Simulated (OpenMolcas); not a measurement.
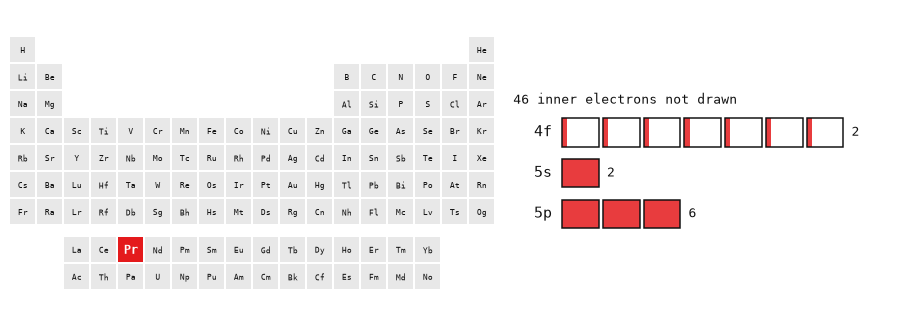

*Left, the place of praseodymium in the periodic table; right, the outer shells of the leading configuration of the lowest level: a box for each of the 2l + 1 orbitals, shaded by the share of the shell that is filled, with the electron count at the right.*

Multiconfigurational calculation: Pr³⁺ (part 1 of 2)

- system: Pr³⁺, among 7 point charges of −1 e at 2.7 Å, pentagonal bipyramid (D5h), axial distortion 0.93, whose field is part of the energies.
- method: state-averaged CASSCF, active space 2 electrons in the shell 4f, basis ANO-RCC-VDZP, DKH2 scalar Hamiltonian, spin-orbit coupling by RASSI with atomic mean-field integrals (OpenMolcas)

### Input
```
&GATEWAY
Coord
1

Pr 0.0 0.0 0.0
Basis=ANO-RCC-VDZP
Group=NoSym
NoMove
AngMom=0.0 0.0 0.0
AMFI
XField
7 Angstrom 0
2.700000 0.000000 0.000000 -1.000000
0.834346 2.567853 0.000000 -1.000000
-2.184346 1.587020 0.000000 -1.000000
-2.184346 -1.587020 0.000000 -1.000000
0.834346 -2.567853 0.000000 -1.000000
0.000000 0.000000 2.511000 -1.000000
0.000000 0.000000 -2.511000 -1.000000
&SEWARD
&RASSCF
FileOrb=start.orb
Symmetry=1
Spin=3
nActEl=2 0 0
Inactive=27
Ras2=7
CIRoot=21 21 1
SDav=21
CIMx=300
Iter=120 100
PrWF=0.3
OrbListing=Nothing
MaxOrb=0
>>> COPY $Project.JobIph JOB001
&RASSCF
FileOrb=start.orb
Symmetry=1
Spin=1
nActEl=2 0 0
Inactive=27
Ras2=7
CIRoot=28 28 1
SDav=28
CIMx=300
Iter=120 100
PrWF=0.3
OrbListing=Nothing
MaxOrb=0
CIOnly
>>> COPY $Project.JobIph JOB002
&RASSI
NrOfJobIphs=2 21 27
1 2 3 4 5 6 7 8 9 10 11 12 13 14 15 16 17 18 19 20 21
1 2 3 4 5 6 7 8 9 10 11 12 13 14 15 16 17 18 19 20 21 22 23 24 25 26 27
IphNames
JOB001
JOB002
EJob
SpinOrbit
DIPRint=1.0
SOCoupling=1000.0
Subsets=2
Property=9
'ANGMOM' 1 'ANGMOM' 2 'ANGMOM' 3 'MLTPL  1' 1 'MLTPL  1' 2 'MLTPL  1' 3
'AMFI' 1 'AMFI' 2 'AMFI' 3
SOProperty=3
'ANGMOM' 1 'ANGMOM' 2 'ANGMOM' 3
```

The file start.orb holds starting orbitals from an earlier step. A driver script formed the levels outside the program, from RASSI's spin-orbit matrix and the active-space energies, averaged over the components of each term or state.

Run as:
```bash
OMP_NUM_THREADS=1 MOLCAS_MEM=2252 MOLCAS_PROJECT=a pymolcas a.inp > a.log  # once for each step of the input, in one work folder
```

### Log (extracts)
```
--- SEWARD ---
Basis set label: PR.ANO-RCC...7S6P4D2F1G.

      Electronic valence basis set:
      ------------------
      Associated Effective Charge  59.000000 au
      Associated Actual Charge     59.000000 au
      Nuclear Model: Point charge

      Shell  nPrim  nBasis  Cartesian Spherical Contaminant
         s      25       7        X
         p      22       6        X
         d      15       4                 X
         f      11       2                 X
         g       4       1                 X
                  Relativistic Douglas-Kroll-Hess integrals:
                    - DKH order of Hamiltonian: 2
                    - DKH order of Properties : 0
                  Atomic mean-field integrals
--- RASSCF ---
Wave function specifications:
      -----------------------------

      Number of closed shell electrons          54
      Number of electrons in active shells       2
      Max number of holes in RAS1 space          0
      Max nr of electrons in RAS3 space          0
      Number of inactive orbitals               27
      Number of active orbitals                  7
      Number of secondary orbitals              34
      Spin quantum number                      1.0
      State symmetry                             1
Orbital specifications:
      -----------------------

      Symmetry species                           1
                                                 a
      Frozen orbitals                            0
      Inactive orbitals                         27
      Active orbitals                            7
      RAS1 orbitals                              0
      RAS2 orbitals                              7
      RAS3 orbitals                              0
      Secondary orbitals                        34
      Deleted orbitals                           0
      Number of basis functions                 68
      Number of CSFs                            21
      Number of root(s) required                21
      Iter CI   SX   CI       RASSCF       Energy    max ROT     max BLB   max BLB  Level Ln srch  Step   QN
          iter iter root      energy       change     param      element    value   shift minimum  type update
 Nr of preliminary CI iterations:   1
      Total energies have been shifted. Add                -9000.00 au
        1   1    7    0  -232.60612135    0.00E+00  -7.38E-02   27  42 1 -1.77E-01*  0.42   0.00    SX    NO
        2   1    6    0  -232.65853354   -5.24E-02*  2.34E-02   22  51 1  5.09E-02*  0.58   0.00    SX    NO
        3   1    6    0  -232.66222912   -3.70E-03* -3.54E-03   25  37 1  1.39E-02*  0.55   0.00    SX    NO
        4   1    6    0  -232.66252875   -3.00E-04* -1.68E-03   25  37 1  3.94E-03*  0.56   0.00    SX    NO
        5   1    5    0  -232.66256185   -3.31E-05*  7.55E-04   27  39 1  1.90E-03*  0.56   1.25    QN   YES
        6   1    4    0  -232.66256711   -5.26E-06*  7.31E-05   27  31 1  2.05E-04*  0.56   1.06    QN   YES
        7   1    4    0  -232.66256718   -6.77E-08*  5.52E-05   27  31 1  1.04E-04*  0.56   1.40    QN   YES
        8   1    4    0  -232.66256719   -1.46E-08* -1.68E-05   27  31 1  2.76E-05   0.56   1.22    QN   YES
        9   1    3    0  -232.66256719   -1.50E-09   3.48E-06   27  39 1 -6.92E-06   0.56   1.23    QN   YES
      Convergence after  9 iterations
       10   1    3    0  -232.66256719   -1.20E-10   3.48E-06   27  42 1 -2.07E-06   0.56   1.23    QN   YES
      Natural orbitals and occupation numbers for root  1
      sym 1:   0.025823   0.575644   0.575644   0.000000   0.398532   0.398532   0.025823
      Natural orbitals and occupation numbers for root  2
      sym 1:   0.500000   0.000000   0.000000  -0.000000   0.500000   0.500000   0.500000
      Natural orbitals and occupation numbers for root  3
      sym 1:   0.500000  -0.000000   0.000000   0.000000   0.500000   0.500000   0.500000
::    RASSCF root number  1 Total energy:  -9232.69037097
::    RASSCF root number  2 Total energy:  -9232.69026530
::    RASSCF root number  3 Total energy:  -9232.69026525
::    RASSCF root number  4 Total energy:  -9232.69017037
::    RASSCF root number  5 Total energy:  -9232.69017037
::    RASSCF root number  6 Total energy:  -9232.68970510
::    RASSCF root number  7 Total energy:  -9232.68970510
::    RASSCF root number  8 Total energy:  -9232.68936799
::    RASSCF root number  9 Total energy:  -9232.68936799
::    RASSCF root number 10 Total energy:  -9232.68932420
::    RASSCF root number 11 Total energy:  -9232.68932420
::    RASSCF root number 12 Total energy:  -9232.66293801
::    RASSCF root number 13 Total energy:  -9232.66271994
::    RASSCF root number 14 Total energy:  -9232.66271994
::    RASSCF root number 15 Total energy:  -9232.66260634
::    RASSCF root number 16 Total energy:  -9232.66260634
::    RASSCF root number 17 Total energy:  -9232.66216039
::    RASSCF root number 18 Total energy:  -9232.66216039
::    RASSCF root number 19 Total energy:  -9232.56267368
::    RASSCF root number 20 Total energy:  -9232.56267368
::    RASSCF root number 21 Total energy:  -9232.56261545
--- RASSCF ---
Wave function specifications:
      -----------------------------

      Number of closed shell electrons          54
      Number of electrons in active shells       2
      Max number of holes in RAS1 space          0
      Max nr of electrons in RAS3 space          0
      Number of inactive orbitals               27
      Number of active orbitals                  7
      Number of secondary orbitals              34
      Spin quantum number                      0.0
      State symmetry                             1
Orbital specifications:
      -----------------------

      Symmetry species                           1
                                                 a
      Frozen orbitals                            0
      Inactive orbitals                         27
      Active orbitals                            7
      RAS1 orbitals                              0
      RAS2 orbitals                              7
      RAS3 orbitals                              0
      Secondary orbitals                        34
      Deleted orbitals                           0
      Number of basis functions                 68
      Number of CSFs                            28
      Number of root(s) required                28
      Iter CI   SX   CI       RASSCF       Energy    max ROT     max BLB   max BLB  Level Ln srch  Step   QN
          iter iter root      energy       change     param      element    value   shift minimum  type update
 Nr of preliminary CI iterations:   1
        1   1    0    0 -9232.59850033    0.00E+00   0.00E+00   30  55 1 -4.56E-03*  0.00   0.00    SX    NO
      Natural orbitals and occupation numbers for root  1
      sym 1:   0.117601   0.013541   0.013541   0.646462   0.444791   0.646462   0.117601
      Natural orbitals and occupation numbers for root  2
      sym 1:   0.265483   0.265491   0.265491   0.000000   0.469026   0.469026   0.265483
      Natural orbitals and occupation numbers for root  3
      sym 1:   0.265491   0.265483   0.265483   0.000000   0.469026   0.469026   0.265491
::    RASSCF root number  1 Total energy:  -9232.65922981
::    RASSCF root number  2 Total energy:  -9232.65917221
::    RASSCF root number  3 Total energy:  -9232.65917221
::    RASSCF root number  4 Total energy:  -9232.65903583
::    RASSCF root number  5 Total energy:  -9232.65903583
::    RASSCF root number  6 Total energy:  -9232.65855848
::    RASSCF root number  7 Total energy:  -9232.65855848
::    RASSCF root number  8 Total energy:  -9232.65818842
::    RASSCF root number  9 Total energy:  -9232.65818842
::    RASSCF root number 10 Total energy:  -9232.59436735
::    RASSCF root number 11 Total energy:  -9232.59436735
::    RASSCF root number 12 Total energy:  -9232.59362250
::    RASSCF root number 13 Total energy:  -9232.59362250
::    RASSCF root number 14 Total energy:  -9232.59286929
::    RASSCF root number 15 Total energy:  -9232.57417445
::    RASSCF root number 16 Total energy:  -9232.57417445
::    RASSCF root number 17 Total energy:  -9232.57389316
::    RASSCF root number 18 Total energy:  -9232.57389238
::    RASSCF root number 19 Total energy:  -9232.57385550
::    RASSCF root number 20 Total energy:  -9232.57385550
::    RASSCF root number 21 Total energy:  -9232.57331100
::    RASSCF root number 22 Total energy:  -9232.57331100
::    RASSCF root number 23 Total energy:  -9232.57283174
::    RASSCF root number 24 Total energy:  -9232.57283173
::    RASSCF root number 25 Total energy:  -9232.57263959
::    RASSCF root number 26 Total energy:  -9232.57247981
::    RASSCF root number 27 Total energy:  -9232.57247981
::    RASSCF root number 28 Total energy:  -9232.40629048
```

(Continued in part 2.) Outcome of the run: converged.

The OpenMolcas run behind this took 12 s of wall time on one thread (processor not recorded).
